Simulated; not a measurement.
**C6H8: geometry relaxation**

C6H8, computed with RKS PBE-D4/def2-SVP.

The geometry: force-field start. Figures and captions count atoms from 1; the log counts them from 0 in places.

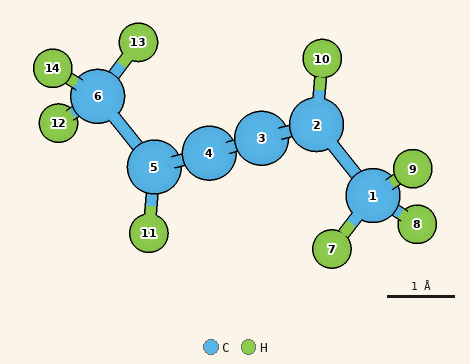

Figure 1. The structure as given in the input (ball-and-stick view, seen at a tilt; atoms are numbered from 1 in the order of the input).

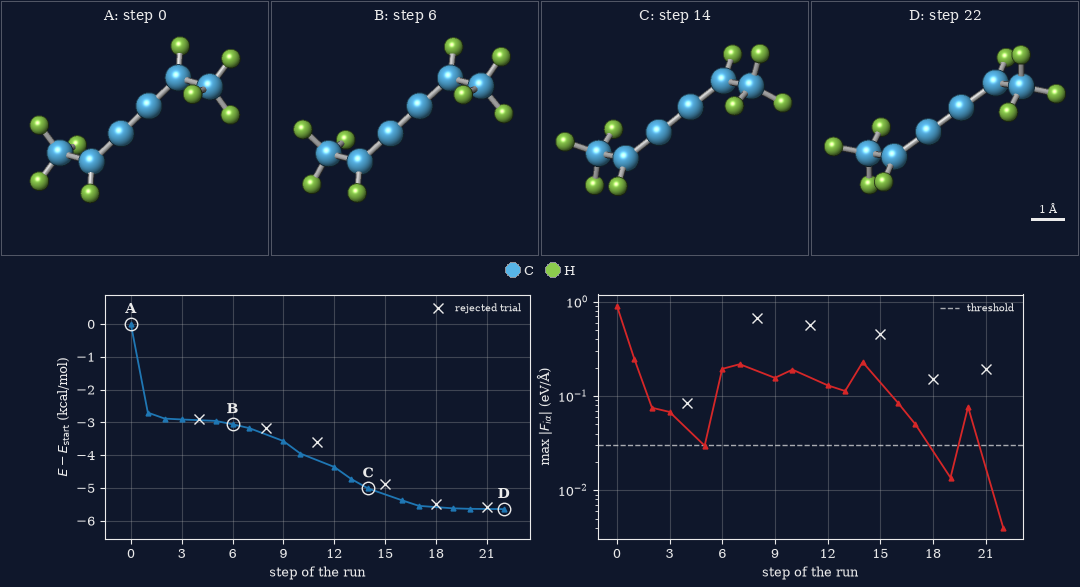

Figure 2. Frames of the relaxation (ball-and-stick view, seen at a tilt) above the curves, on which the letters mark them (the first geometry is step 0 here and step 1 in the log).

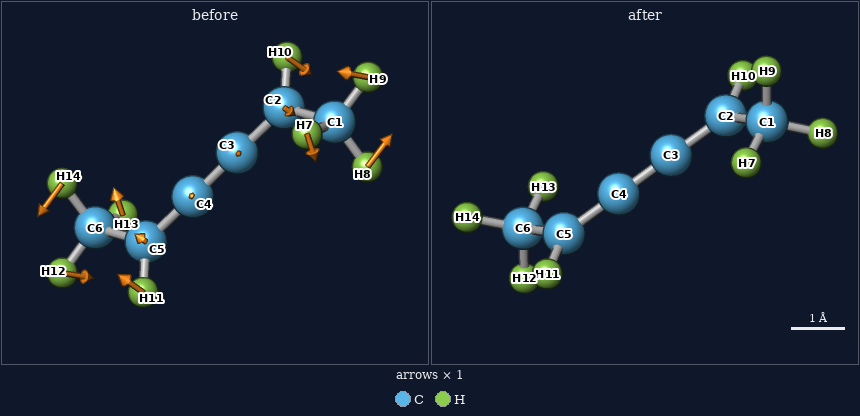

Figure 3. Before (left) and after (right) the relaxation, at one scale (ball-and-stick view, seen at a tilt). The orange arrows give the displacements, at true length. The largest moves after the best rigid fit, 0.81 Å, are those of H8 and H14. Largest moves by element: H 0.81 Å, C 0.31 Å. Among the contacts that change: C2–H10 1.083 → 1.107 Å, C3–C4 1.257 → 1.280 Å, C2–C3 1.313 → 1.334 Å, C1–H7 1.090 → 1.107 Å. Among the angles that change: H8–C1–H9 108.7° → 106.2°. Over 22 geometry steps the energy falls by 5.64 kcal/mol. The largest force component goes from 0.91 to 0.004 eV/Å. The line search rejected the trial steps at points 4, 8, 11, 15, 18, 21 (counted from 0) and went back. (Atoms are counted from 1 in the order of the input.)

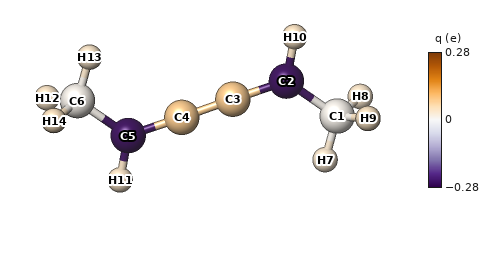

Figure 4. Mulliken charges, as the colour of each atom (ball-and-stick view, seen at a tilt; atoms are numbered from 1 in the order of the input). By element: C −0.27 to +0.09 and H +0.04 to +0.05 e.

The input and output of the run follow.

Input file:
```yaml
crystal:
  periodic: [false, false, false]
  atoms:
    - {symbol: C, position_ang: [0.648730, -2.936260, 0.425010]}
    - {symbol: C, position_ang: [1.156040, -1.530340, 0.304310]}
    - {symbol: C, position_ang: [0.383530, -0.489800, 0.096420]}
    - {symbol: C, position_ang: [-0.378760, 0.490870, -0.099460]}
    - {symbol: C, position_ang: [-1.153400, 1.529950, -0.306510]}
    - {symbol: C, position_ang: [-0.650810, 2.936780, -0.424430]}
    - {symbol: H, position_ang: [-0.059160, -3.019360, 1.249800]}
    - {symbol: H, position_ang: [0.127270, -3.235590, -0.484250]}
    - {symbol: H, position_ang: [1.469710, -3.626340, 0.599250]}
    - {symbol: H, position_ang: [2.224700, -1.382190, 0.394710]}
    - {symbol: H, position_ang: [-2.221600, 1.376670, -0.395830]}
    - {symbol: H, position_ang: [-1.471830, 3.623990, -0.610470]}
    - {symbol: H, position_ang: [0.067890, 3.021390, -1.239670]}
    - {symbol: H, position_ang: [-0.142310, 3.240240, 0.491100]}
basis:
  gaussian: {orbitals: def2-SVP}
hamiltonian: {xc: pbe, dispersion: d4}
relax: {f_tol: 0.03, max_steps: 200}
```

Command:
```bash
dft run in.yaml --threads 4 --pin off --events-out ev --progress --plain --max-ram 10444MiB
```

Output:
```
Functional definition: PBE
  name "PBE"
  cite "Perdew, Burke & Ernzerhof, Phys. Rev. Lett. 77, 3865 (1996) doi:10.1103/PhysRevLett.77.3865"
  parent pbe
  parameter kappa = 0.804
  parameter beta = 0.06672455060314922
  exchange = pbe_x(kappa = kappa, mu = beta*pi^2/3)
  correlation = pbe_c(beta = beta)
1412 factors; their error is unknown
mean field evaluation 1: about -6323.6635 eV, gradient 6.9e1 eV
mean field evaluation 2: about -6315.7445 eV, gradient 8.7e1 eV
mean field evaluation 4: about -6336.7810 eV, gradient 3.4e0 eV
mean field evaluation 8: about -6336.8097 eV, gradient 2.7e-1 eV
mean field evaluation 16: about -6336.7491 eV, gradient 3.5e-3 eV
mean field -6336.74909746 eV, -232.8712341289 hartree, gradient 1.5e-5 eV, S^2 0.000000; 0 other end points of the search recorded, 0 dependent functions left out
the calculation of the forces begins
reference -6336.74913720 eV, -232.8712355892 hartree; 22, 22 occupied and 102, 102 virtual orbitals, 1412 factors
relax step   1: F+E_penalty+E_count = -6336.99514224 eV  Δ(F+E_penalty+E_count) = +0.000e0 eV  max|allowed force component| = 9.117e-1 eV/Å  Δτ_max = 0.0000 Å  (32 SCF iters, accepted)
these checks for a lower state are left out or cut short: starts, cluster_reference, orbital_swaps, neighbouring_geometries, increment
1412 factors; their error is unknown
mean field -6336.86908153 eV, -232.8756434623 hartree, gradient 6.1e-6 eV, S^2 0.000000; 0 other end points of the search recorded, 0 dependent functions left out
[... from here on the field's lines of each further geometry are left out, up to the last ...]
relax step   2: F+E_penalty+E_count = -6337.11219529 eV  Δ(F+E_penalty+E_count) = -1.171e-1 eV  max|allowed force component| = 2.462e-1 eV/Å  Δτ_max = 0.0553 Å  (34 SCF iters, accepted)
relax step   3: F+E_penalty+E_count = -6337.12009623 eV  Δ(F+E_penalty+E_count) = -7.901e-3 eV  max|allowed force component| = 7.504e-2 eV/Å  Δτ_max = 0.0212 Å  (34 SCF iters, accepted)
relax step   4: F+E_penalty+E_count = -6337.12123867 eV  Δ(F+E_penalty+E_count) = -1.142e-3 eV  max|allowed force component| = 6.780e-2 eV/Å  Δτ_max = 0.0641 Å  (31 SCF iters, accepted)
relax step   5: F+E_penalty+E_count = -6337.12045474 eV  Δ(F+E_penalty+E_count) = +7.839e-4 eV  max|allowed force component| = 8.460e-2 eV/Å  Δτ_max = 0.0603 Å  (32 SCF iters, rejected (line search))
relax step   6: F+E_penalty+E_count = -6337.12313546 eV  Δ(F+E_penalty+E_count) = -1.897e-3 eV  max|allowed force component| = 2.968e-2 eV/Å  Δτ_max = 0.0302 Å  (33 SCF iters, accepted)
relax step   7: F+E_penalty+E_count = -6337.12757505 eV  Δ(F+E_penalty+E_count) = -4.440e-3 eV  max|allowed force component| = 1.941e-1 eV/Å  Δτ_max = 0.0994 Å  (32 SCF iters, accepted)
relax step   8: F+E_penalty+E_count = -6337.13278182 eV  Δ(F+E_penalty+E_count) = -5.207e-3 eV  max|allowed force component| = 2.177e-1 eV/Å  Δτ_max = 0.0539 Å  (31 SCF iters, accepted)
relax step   9: F+E_penalty+E_count = -6337.13251986 eV  Δ(F+E_penalty+E_count) = +2.620e-4 eV  max|allowed force component| = 6.794e-1 eV/Å  Δτ_max = 0.1952 Å  (31 SCF iters, rejected (line search))
relax step  10: F+E_penalty+E_count = -6337.14976530 eV  Δ(F+E_penalty+E_count) = -1.698e-2 eV  max|allowed force component| = 1.558e-1 eV/Å  Δτ_max = 0.0974 Å  (31 SCF iters, accepted)
relax step  11: F+E_penalty+E_count = -6337.16629814 eV  Δ(F+E_penalty+E_count) = -1.653e-2 eV  max|allowed force component| = 1.906e-1 eV/Å  Δτ_max = 0.0976 Å  (31 SCF iters, accepted)
relax step  12: F+E_penalty+E_count = -6337.15162516 eV  Δ(F+E_penalty+E_count) = +1.467e-2 eV  max|allowed force component| = 5.729e-1 eV/Å  Δτ_max = 0.1457 Å  (30 SCF iters, rejected (line search))
relax step  13: F+E_penalty+E_count = -6337.18399335 eV  Δ(F+E_penalty+E_count) = -1.770e-2 eV  max|allowed force component| = 1.300e-1 eV/Å  Δτ_max = 0.0729 Å  (31 SCF iters, accepted)
relax step  14: F+E_penalty+E_count = -6337.19989644 eV  Δ(F+E_penalty+E_count) = -1.590e-2 eV  max|allowed force component| = 1.130e-1 eV/Å  Δτ_max = 0.0727 Å  (30 SCF iters, accepted)
relax step  15: F+E_penalty+E_count = -6337.21251022 eV  Δ(F+E_penalty+E_count) = -1.261e-2 eV  max|allowed force component| = 2.288e-1 eV/Å  Δτ_max = 0.1092 Å  (30 SCF iters, accepted)
relax step  16: F+E_penalty+E_count = -6337.20712084 eV  Δ(F+E_penalty+E_count) = +5.389e-3 eV  max|allowed force component| = 4.515e-1 eV/Å  Δτ_max = 0.1611 Å  (30 SCF iters, rejected (line search))
relax step  17: F+E_penalty+E_count = -6337.22812169 eV  Δ(F+E_penalty+E_count) = -1.561e-2 eV  max|allowed force component| = 8.506e-2 eV/Å  Δτ_max = 0.0806 Å  (31 SCF iters, accepted)
relax step  18: F+E_penalty+E_count = -6337.23548244 eV  Δ(F+E_penalty+E_count) = -7.361e-3 eV  max|allowed force component| = 5.012e-2 eV/Å  Δτ_max = 0.0843 Å  (32 SCF iters, accepted)
relax step  19: F+E_penalty+E_count = -6337.23322921 eV  Δ(F+E_penalty+E_count) = +2.253e-3 eV  max|allowed force component| = 1.504e-1 eV/Å  Δτ_max = 0.1266 Å  (32 SCF iters, rejected (line search))
relax step  20: F+E_penalty+E_count = -6337.23874119 eV  Δ(F+E_penalty+E_count) = -3.259e-3 eV  max|allowed force component| = 1.360e-2 eV/Å  Δτ_max = 0.0633 Å  (31 SCF iters, accepted)
relax step  21: F+E_penalty+E_count = -6337.23938597 eV  Δ(F+E_penalty+E_count) = -6.448e-4 eV  max|allowed force component| = 7.665e-2 eV/Å  Δτ_max = 0.0617 Å  (32 SCF iters, accepted)
relax step  22: F+E_penalty+E_count = -6337.23752575 eV  Δ(F+E_penalty+E_count) = +1.860e-3 eV  max|allowed force component| = 1.930e-1 eV/Å  Δτ_max = 0.0178 Å  (33 SCF iters, rejected (line search))
the calculation of the forces begins
reference -6336.99757788 eV, -232.8803656158 hartree; 22, 22 occupied and 102, 102 virtual orbitals, 1412 factors
relax step  23: F+E_penalty+E_count = -6337.23978391 eV  Δ(F+E_penalty+E_count) = -3.979e-4 eV  max|allowed force component| = 4.008e-3 eV/Å  Δτ_max = 0.0089 Å  (32 SCF iters, accepted)
1412 factors; their error is unknown
mean field evaluation 192: about -6336.9975 eV, gradient 8.9e-4 eV
mean field -6336.99753820 eV, -232.8803641577 hartree, gradient 3.0e-5 eV, S^2 0.000000; 1 other end points of the search recorded, 0 dependent functions left out
the calculation of the forces begins
reference -6336.99757788 eV, -232.8803656158 hartree; 22, 22 occupied and 102, 102 virtual orbitals, 1412 factors
Total energy: -6337.23982359 eV, -232.8892679814 hartree
Atom 0 at     0.655148    -2.992046     0.418002 Å, force    -0.001313     0.000360     0.000093 eV/Å
Atom 1 at     1.121661    -1.625292     0.002290 Å, force    -0.001660     0.003474    -0.000339 eV/Å
Atom 2 at     0.370744    -0.522495     0.000507 Å, force    -0.001506    -0.001063    -0.000264 eV/Å
Atom 3 at    -0.366335     0.524080     0.004467 Å, force     0.000534     0.000201    -0.000769 eV/Å
Atom 4 at    -1.119351     1.625433     0.000415 Å, force     0.001424    -0.004008     0.000606 eV/Å
Atom 5 at    -0.656435     2.992209    -0.418976 Å, force     0.002494    -0.000755    -0.000342 eV/Å
Atom 6 at    -0.403942    -2.984268     0.738382 Å, force     0.001311    -0.000091    -0.000717 eV/Å
Atom 7 at     0.763953    -3.718910    -0.416578 Å, force     0.000420    -0.000755     0.001152 eV/Å
Atom 8 at     1.272722    -3.385178     1.255004 Å, force    -0.000648     0.001033    -0.000429 eV/Å
Atom 9 at     2.174823    -1.538037    -0.328906 Å, force     0.000617     0.000585     0.000217 eV/Å
Atom 10 at    -2.172746     1.536079     0.330301 Å, force    -0.001007    -0.000173     0.000146 eV/Å
Atom 11 at    -1.265759     3.374653    -1.266956 Å, force    -0.000670     0.000324    -0.000047 eV/Å
Atom 12 at     0.406529     2.989098    -0.726251 Å, force    -0.000682    -0.000024    -0.000197 eV/Å
Atom 13 at    -0.781013     3.724683     0.408279 Å, force     0.000686     0.000893     0.000891 eV/Å
Dipole moment:    -0.000816    -0.000363    -0.001357 e Å
```

Trajectory as extended XYZ (Å, eV, eV/Å), 8 of the 23 frames kept, from step=1 to step=23:
```
14
Properties=species:S:1:pos:R:3:forces:R:3 step=1 energy=-6336.99514
C     0.6487   -2.9363    0.4250    0.2138   0.4109  -0.0247
C     1.1560   -1.5303    0.3043    0.0858  -0.9117   0.1145
C     0.3835   -0.4898    0.0964    0.3642  -0.2398   0.0766
C    -0.3788    0.4909   -0.0995   -0.3545   0.2374  -0.0781
C    -1.1534    1.5299   -0.3065   -0.1049   0.8852  -0.1123
C    -0.6508    2.9368   -0.4244   -0.2029  -0.3834   0.0222
H    -0.0592   -3.0194    1.2498   -0.4483  -0.1384   0.4950
H     0.1273   -3.2356   -0.4843   -0.3373  -0.2670  -0.5313
H     1.4697   -3.6263    0.5992    0.4508  -0.5068   0.1113
H     2.2247   -1.3822    0.3947    0.8135   0.1782   0.0611
H    -2.2216    1.3767   -0.3958   -0.8098  -0.1700  -0.0603
H    -1.4718    3.6240   -0.6105   -0.4486   0.4988  -0.1176
H     0.0679    3.0214   -1.2397    0.4535   0.1372  -0.4875
H    -0.1423    3.2402    0.4911    0.3246   0.2695   0.5311
14
Properties=species:S:1:pos:R:3:forces:R:3 step=4 energy=-6337.12124
C     0.6654   -2.9875    0.4297   -0.0089   0.0405   0.0225
C     1.1626   -1.5677    0.2991    0.0241  -0.0459  -0.0098
C     0.3848   -0.5025    0.0966   -0.0099   0.0044   0.0043
C    -0.3829    0.5029   -0.0946    0.0076  -0.0055   0.0032
C    -1.1620    1.5682   -0.2921    0.0145   0.0391  -0.0083
C    -0.6651    2.9860   -0.4377   -0.0095  -0.0661   0.0104
H    -0.0690   -3.0849    1.2564   -0.0181  -0.0113   0.0051
H     0.1499   -3.3198   -0.4958   -0.0084  -0.0174  -0.0126
H     1.4964   -3.6904    0.6266    0.0135  -0.0032   0.0033
H     2.2545   -1.4041    0.3694    0.0111   0.0174  -0.0193
H    -2.2543    1.4066   -0.3422   -0.0396  -0.0255  -0.0095
H    -1.4880    3.6776   -0.6907   -0.0636   0.0402  -0.0206
H     0.1078    3.0697   -1.2272    0.0557  -0.0081  -0.0363
H    -0.2002    3.3458    0.5024    0.0314   0.0415   0.0678
14
Properties=species:S:1:pos:R:3:forces:R:3 step=7 energy=-6337.12758
C     0.6634   -2.9865    0.4368    0.0089  -0.0215   0.0026
C     1.1660   -1.5742    0.2578    0.0063   0.0232  -0.0107
C     0.3860   -0.5051    0.0803   -0.0025  -0.0039  -0.0091
C    -0.3809    0.5049   -0.0904    0.0126  -0.0020  -0.0146
C    -1.1620    1.5721   -0.2737   -0.0166  -0.0205   0.0204
C    -0.6650    2.9880   -0.4314    0.0691   0.1538  -0.0344
H    -0.0828   -3.0545    1.2566    0.0072   0.0091  -0.0193
H     0.1598   -3.3585   -0.4824    0.0211   0.0114   0.0120
H     1.4931   -3.6820    0.6686   -0.0128   0.0082   0.0058
H     2.2621   -1.4132    0.2638   -0.0364  -0.0222   0.0013
H    -2.2572    1.4067   -0.2911    0.0252   0.0312   0.0300
H    -1.4715    3.6598   -0.8035    0.1708  -0.1159   0.0542
H     0.1976    3.0427   -1.1378   -0.1614   0.0071   0.1558
H    -0.3085    3.4000    0.5464   -0.0914  -0.0580  -0.1941
14
Properties=species:S:1:pos:R:3:forces:R:3 step=10 energy=-6337.14977
C     0.6634   -2.9871    0.4362    0.0044  -0.0085   0.0218
C     1.1658   -1.5808    0.2134    0.0057  -0.0172  -0.0031
C     0.3855   -0.5081    0.0635    0.0095  -0.0094  -0.0022
C    -0.3805    0.5072   -0.0760   -0.0148   0.0101  -0.0045
C    -1.1621    1.5795   -0.2238    0.0006  -0.0039   0.0031
C    -0.6632    2.9866   -0.4333    0.0360   0.1207  -0.0260
H    -0.1509   -3.0174    1.1906    0.0137   0.0084  -0.0535
H     0.2489   -3.4176   -0.5035    0.0341   0.0020   0.0352
H     1.4779   -3.6577    0.7762   -0.0314   0.0307  -0.0041
H     2.2619   -1.4332    0.1504   -0.0341  -0.0152  -0.0210
H    -2.2582    1.4308   -0.1620    0.0302   0.0214   0.0335
H    -1.4333    3.6202   -0.9276    0.1243  -0.0946   0.0571
H     0.2639    3.0069   -1.0492   -0.1170   0.0031   0.1197
H    -0.4189    3.4706    0.5451   -0.0611  -0.0475  -0.1558
14
Properties=species:S:1:pos:R:3:forces:R:3 step=14 energy=-6337.19990
C     0.6640   -2.9878    0.4338   -0.0325  -0.0985  -0.0051
C     1.1520   -1.5970    0.1307    0.0478   0.0345   0.0046
C     0.3769   -0.5146    0.0395   -0.0217   0.0106  -0.0082
C    -0.3829    0.5121   -0.0439    0.0150  -0.0146   0.0056
C    -1.1541    1.5974   -0.1344   -0.0300   0.0011   0.0330
C    -0.6589    2.9858   -0.4333    0.0124   0.0978   0.0050
H    -0.2660   -2.9747    1.0391    0.0453  -0.0053  -0.0607
H     0.4364   -3.5390   -0.5101    0.0459   0.0240   0.0870
H     1.4344   -3.5812    0.9721   -0.0691   0.0632  -0.0203
H     2.2371   -1.4698   -0.0541   -0.0329  -0.0241  -0.0340
H    -2.2391    1.4805    0.0590    0.0337   0.0130   0.0060
H    -1.3534    3.5278   -1.1143    0.0838  -0.0709   0.0516
H     0.3529    2.9701   -0.8883   -0.0710   0.0156   0.0486
H    -0.5994    3.5905    0.5043   -0.0265  -0.0464  -0.1130
14
Properties=species:S:1:pos:R:3:forces:R:3 step=17 energy=-6337.22812
C     0.6607   -2.9898    0.4273   -0.0211  -0.0851  -0.0118
C     1.1394   -1.6099    0.0712    0.0176   0.0180  -0.0257
C     0.3743   -0.5175    0.0282   -0.0132   0.0094   0.0037
C    -0.3762    0.5190   -0.0106    0.0219  -0.0103   0.0087
C    -1.1388    1.6128   -0.0605   -0.0334  -0.0152  -0.0184
C    -0.6573    2.9884   -0.4272    0.0065   0.0780   0.0077
H    -0.3389   -2.9664    0.9064    0.0507  -0.0067  -0.0386
H     0.5854   -3.6283   -0.4852    0.0273   0.0416   0.0829
H     1.3745   -3.5022    1.1101   -0.0588   0.0510  -0.0337
H     2.2079   -1.5038   -0.2028   -0.0230  -0.0149   0.0033
H    -2.2127    1.5089    0.1925    0.0288   0.0160   0.0245
H    -1.2994    3.4450   -1.2145    0.0506  -0.0472   0.0516
H     0.3904    2.9724   -0.7883   -0.0490   0.0101   0.0242
H    -0.7094    3.6716    0.4533   -0.0050  -0.0448  -0.0783
14
Properties=species:S:1:pos:R:3:forces:R:3 step=20 energy=-6337.23874
C     0.6551   -2.9909    0.4192    0.0022  -0.0112  -0.0020
C     1.1290   -1.6205    0.0239   -0.0018  -0.0034   0.0004
C     0.3753   -0.5198    0.0119    0.0011   0.0016  -0.0002
C    -0.3656    0.5240    0.0042   -0.0027  -0.0023  -0.0019
C    -1.1236    1.6217   -0.0144    0.0059   0.0051   0.0050
C    -0.6577    2.9910   -0.4225   -0.0019  -0.0033  -0.0010
H    -0.3881   -2.9739    0.7881    0.0038  -0.0009  -0.0067
H     0.7071   -3.6909   -0.4445    0.0062   0.0032   0.0136
H     1.3040   -3.4250    1.2109   -0.0100   0.0088  -0.0035
H     2.1875   -1.5306   -0.2892   -0.0031   0.0010  -0.0063
H    -2.1824    1.5279    0.2964   -0.0004   0.0000   0.0028
H    -1.2747    3.3872   -1.2583    0.0020   0.0008  -0.0015
H     0.4019    2.9857   -0.7409    0.0024   0.0002   0.0009
H    -0.7678    3.7141    0.4153   -0.0039   0.0001   0.0004
14
Properties=species:S:1:pos:R:3:forces:R:3 step=23 energy=-6337.23978
C     0.6551   -2.9920    0.4180   -0.0013   0.0004   0.0001
C     1.1217   -1.6253    0.0023   -0.0017   0.0035  -0.0003
C     0.3707   -0.5225    0.0005   -0.0015  -0.0011  -0.0003
C    -0.3663    0.5241    0.0045    0.0005   0.0002  -0.0008
C    -1.1194    1.6254    0.0004    0.0014  -0.0040   0.0006
C    -0.6564    2.9922   -0.4190    0.0025  -0.0008  -0.0003
H    -0.4039   -2.9843    0.7384    0.0013  -0.0001  -0.0007
H     0.7640   -3.7189   -0.4166    0.0004  -0.0008   0.0012
H     1.2727   -3.3852    1.2550   -0.0006   0.0010  -0.0004
H     2.1748   -1.5380   -0.3289    0.0006   0.0006   0.0002
H    -2.1727    1.5361    0.3303   -0.0010  -0.0002   0.0001
H    -1.2658    3.3747   -1.2670   -0.0007   0.0003   0.0000
H     0.4065    2.9891   -0.7263   -0.0007   0.0000  -0.0002
H    -0.7810    3.7247    0.4083    0.0007   0.0009   0.0009
```

Summary:

| quantity | value |
| --- | --- |
| outcome | converged |
| total energy | −6337.2398 eV |
| mean-field energy | −6336.9976 eV |
| dispersion energy | −0.2422 eV |
| SCF solution under orbital rotations | stable |
| largest force (length of the vector) at the end | 0.004 eV/Å |
| dipole moment | 0.01 D |
| hardware | 4 threads of Arm Neoverse V1, 23 GiB of memory available, shared host |
| wall time | 28 s (CPU time 1.7 min) |
| peak memory | 0.16 GiB |
